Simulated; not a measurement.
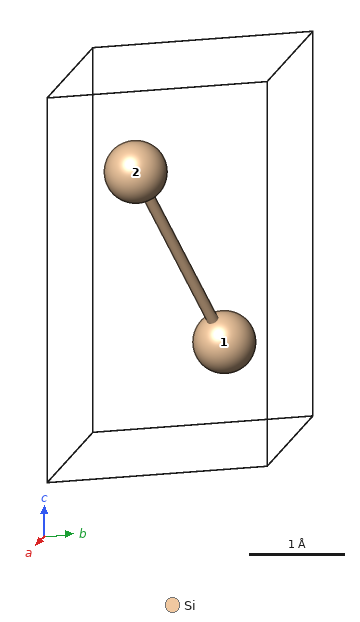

The input geometry (ball-and-stick view of the cell of the calculation, seen slightly off an axis; atoms are numbered from 1 in the order of the input). Near neighbours in the crystal (not all of them lie inside the picture): Si has 12 Si at 2.44 to 2.51 Å.

**Field-gradient calculation of Si**

Si (P6₃/mmc, 2 atoms in the cell), computed with DFT, PBE, plane waves, PAW, no spin polarisation.

Figures and captions count atoms from 1; the log counts them from 0 in places.

### Log
```
Engine: dft, x86_64-unknown-linux-gnu
Pseudopotentials: kind: paw
Pseudopotential: Si, paw, valence charge 4, recommended cutoff 420 eV (normal), Si.paw
Functional definition: PBE
  parameter kappa = 0.804
  parameter beta = 0.06672455060314922
  exchange = pbe_x(kappa = kappa, mu = beta*pi^2/3)
  correlation = pbe_c(beta = beta)
Crystal: 2 atoms, lattice volume = 21.478 Å³
Basis set: ecut = 420 eV, 403 PW (Γ), exchange–correlation on 36×36×60 points (8 copies of the dense FFT grid, shifted against one another)
Bands: 8, of which v1, the nominal top of the filled ones, is band 4 counted from 1 (3 counted from 0)
Symmetry: 24 space group operations
Space group: P63/mmc (ITA 194), of the structure as read, at distance tolerance 2.8e-5 Å
k-points: 84 of 1183
Non-local potential: Si, projectors of the file, l = 0: 2, l = 1: 2, l = 2: 2
PAW form: soft (Blöchl's): semilocal exchange-correlation on the pseudo side does not see the compensation charge
PAW one-centre angular grid: Si, 110 points (default); XC on 64 Gauss nodes
Initial density: superposition of atomic densities (neutral atoms: chi_scale 0, normalization atom), corrected by the library's trained network
Initial wavefunctions: pseudopotential atomic-orbital guess
Functional: x = pbe(κ = 0.804, μ = 0.2195149727645171), c = pbe(β = 0.06672455060314922)
SCF iter   1: F=—  HF=-1269.757081 eV  |F-HF|=—  |Δ(HF+E_count)|=         —  Δρ=6.58e-3  dr2=5.41e-3  ethr=1.77e-3  ⟨swp⟩=5.3  Hψ=5399  notcnv=0
preconditioner: auto → none  [metal: Δε(μ)=0.052 eV  Ē_g=12.354 eV  σ=0.050 eV  W_gap=0.25  n_scr=2 (ndim 8)  ℏωp=22.7 eV  f_vac=0.000  D(μ)=0.71/eV (n_scr^D=2)  sad-step TF]
SCF iter   2: F=—  HF=-1269.756852 eV  |F-HF|=—  |Δ(HF+E_count)|=   2.29e-4  Δρ=4.01e-3  dr2=2.04e-3  ethr=6.77e-5  ⟨swp⟩=1.1  Hψ=1359  notcnv=0  defer=6
SCF iter   3: F=—  HF=-1269.756648 eV  |F-HF|=—  |Δ(HF+E_count)|=   2.04e-4  Δρ=8.93e-5  dr2=6.99e-7  ethr=2.55e-5  ⟨swp⟩=2.0  Hψ=976  notcnv=0  defer=6
SCF iter   4: F=—  HF=-1269.756641 eV  |F-HF|=—  |Δ(HF+E_count)|=   7.42e-6  Δρ=1.14e-5  dr2=1.98e-8  ethr=8.74e-9  ⟨swp⟩=2.0  Hψ=989  notcnv=0  defer=6
iter 5 did not close the SCF: its close was put off for the readings that it lacked (scf_convergence_deferred on its scf_iter line)
SCF iter   5: F=-1269.756641 eV  HF=-1269.756641 eV  |F-HF|=9.09e-12  |Δ(HF+E_count)|=   2.98e-8  Δρ=1.84e-6  dr2=3.86e-10  ethr=2.48e-10  ⟨swp⟩=2.0  Hψ=984  notcnv=0  defer=6
SCF iter   6: F=-1269.756641 eV  HF=-1269.756641 eV  |F-HF|=2.27e-13  |Δ(HF+E_count)|=  8.41e-12  Δρ=1.33e-7  dr2=2.33e-12  ethr=4.83e-12  ⟨swp⟩=2.1  Hψ=2377  notcnv=0
SCF 1 converged in 6 iterations: F = -1269.756641 eV  dr2 = 2.33e-12
  greatest PAW one-centre occupation: 0.660 electrons in one spin orbital (limit 2), on the Si atom at site 1 (counted from 0), in its partial waves of l = 0
```

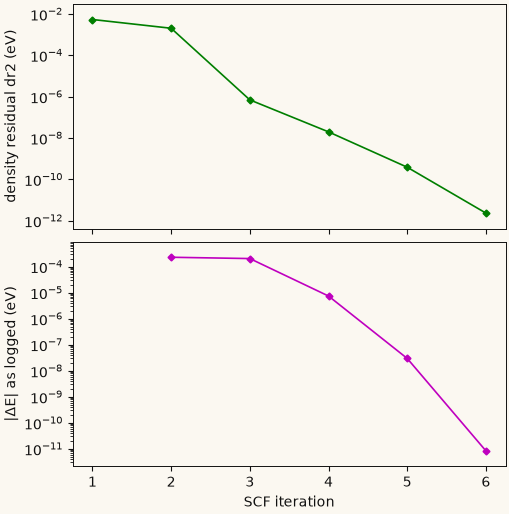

Convergence of the self-consistent field: density residual dr2 and size of the energy change against the SCF iteration. The residual falls at every step.

```
SCF converged after 6 iterations
Free energy (F): -1269.756641 eV
Harris-Foulkes:  -1269.756641 eV  (|F-HF|=2.27e-13)
Internal energy: -1269.750815 eV  (E = F + TS)
E sigma→0 (E₀):  -1269.753728 eV
Entropy (-TS):   -0.005826 eV (-2.913 meV/atom)
Fermi energy:    15.311610 eV
--- Per-component energies (eV) ---
  E_band       = 67.335600
  E_kinetic    = 97.299054
  E_local      = 25.088348  (includes V_loc(G=0)·N_el)
  E_nonlocal   = 52.131010
  E_hartree    = 0.422149
  E_xc         = -117.719965
  E_vxc        = -103.234236  (∫ρ·V_xc dr)
  E_paw        = -1025.428762  (= ΣΔE_a)
  E_vpaw       = -4.792887  (= ΣTr[D̂ρ^β])
  E_aug_tail   = 0.000013  (compensation charges beyond the density's cutoff)
  E_ewald      = -301.542661
  E_smearing   = -0.005826  (= −TS)
  E_closure    = 0.000000  (closes the sum)
  Σ components = -1269.756641   (vs F -1269.756641, Δ=0.00e0)
--- Forces (eV/Å), atoms counted from 1 ---
  atom   1  Si     0.00000000    -0.00000000    -0.00000000
  atom   2  Si     0.00000000     0.00000000     0.00000000
  max |Σ_I F_I| component: 3.70e-17 eV/Å
--- Stress (GPa, compression-positive) ---
       50.020079       0.000000       0.000000
       -0.000000      50.020079       0.000000
        0.000000       0.000000      48.713351
  P = ⅓ Tr σ = 49.5845 GPa (495.845 kbar)
--- PAW observables at the nuclei: V_zz in 10²¹ V/m², potentials from the cell's mean, atoms counted from 1 ---
  atom   1  Si V_zz =    +0.375238   η = 0.0000   by run symmetry: allowed
            electrostatic potential = -1367.765093 V   contact ρ = 12813.404172 e/Å³
  atom   2  Si V_zz =    +0.375238   η = 0.0000   by run symmetry: allowed
            electrostatic potential = -1367.765093 V   contact ρ = 12813.404172 e/Å³
--- Band table (eV; the first three rows and the last of 84) ---
  k-point 0: bands = ["-2.1526", "6.0645", "6.1011", "26.7982", "26.7982", "27.1344", "27.1733", "27.1733"]
  k-point 1: bands = ["-1.9807", "3.9332", "8.5339", "24.5519", "26.9250", "26.9250", "27.3116", "27.3116"]
  k-point 2: bands = ["-1.4659", "2.0953", "11.2747", "21.0206", "27.2997", "27.2997", "27.7087", "27.7087"]
  k-point 83: bands = ["8.1529", "9.0257", "10.4767", "10.8623", "12.1551", "12.3060", "22.9703", "24.4315"]
--- Löwdin populations: 2 sites ---
  site symbol       q [e]
     0     Si      3.8591
     1     Si      3.8591
  spilling = 0.035224 (of n_electrons = 8.000000)
```

### File populations.tsv
```
# site	symbol	l	j	q
# orbitals = lowdin
# n_electrons = 8.000000
# spilling = 0.035224
0	Si	0_3S	-	1.232505
0	Si	1_3P	-	2.626599
1	Si	0_3S	-	1.232505
1	Si	1_3P	-	2.626599
```

The run was set up as follows.

### Input
```yaml
crystal:
  lattice:
    - [2.444, 0.0, 0.0]
    - [-1.222, 2.1165660868, 0.0]
    - [0.0, 0.0, 4.152]
  atoms:
    - { symbol: Si, position: [0.3333333333, 0.6666666667, 0.25] }
    - { symbol: Si, position: [0.6666666667, 0.3333333333, 0.75] }
kpoints:
  mp_grid: { grid: [13, 13, 7] }
scf:
  occupations: { method: fermi_dirac, width: 0.05 }
hamiltonian:
  xc: pbe
  pseudopotentials: { kind: paw }
output:
  forces: true
  stress: true
  populations: true
  efg: { contact_densities: true }
accuracy: medium
```

Launch command:
```bash
dft run input.yaml --threads 1 --pin off --max-ram 2560MiB --backend cpu --events-out ev --progress --plain --runs-dir out
```

### Summary

| quantity | value |
| --- | --- |
| outcome | converged |
| space group (tolerance 0.01 Å) | P6₃/mmc (194) |
| electrons treated | 8 |
| free energy | −1269.7566 eV |
| Fermi energy | 15.312 eV |
| pressure | 49.58 GPa |
| field gradient V_zz (10²¹ V/m²) | Si 0.38, Si 0.38 |
| largest force (length of the vector) | under 0.001 eV/Å |
| hardware | 1 thread of Intel Xeon (Granite Rapids), 64 GiB of memory available, shared host |
| wall time | 1.1 s |
| peak memory | 0.44 GiB |

### Notes

Settings chosen away from the usual ones: accuracy = "medium". The cell is under a pressure of 50 GPa at this level, so it is not at its equilibrium volume.
